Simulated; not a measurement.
# How long are the bonds of In₀.₅₆₂Ga₀.₄₃₈As?

A zinc-blende alloy, In₀.₅₆₂Ga₀.₄₃₈As, in a cell of 32 atoms, relaxed to a mean lattice constant of 5.915 Å. Calculated with the r²SCAN functional (a plane-wave cutoff of 500 eV and 3 × 2 × 2 k-points). The mixed sites were filled with the most evenly mixed of several hundred random fillings, and cell and atoms were relaxed.

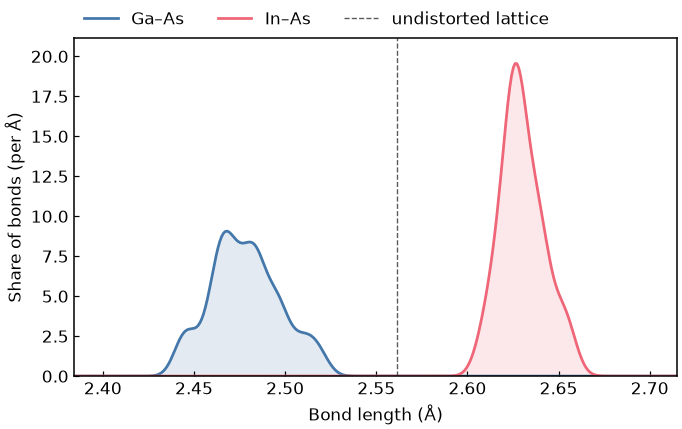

Ga–As bonds average 2.478 Å and In–As bonds 2.630 Å. On the undistorted lattice of this size all of them would measure 2.561 Å (dashed). X-ray diffraction sees that mean lattice; the bonds keep much of their own lengths by bending the angles. The curves are smoothed by 0.006 Å.

The run (cell relaxation, r2SCAN, In9Ga7As16, 32 atoms, k-mesh 3×2×2, cutoff 500 eV) took 5.9 min on 8 threads of Arm Neoverse N1, shared host.
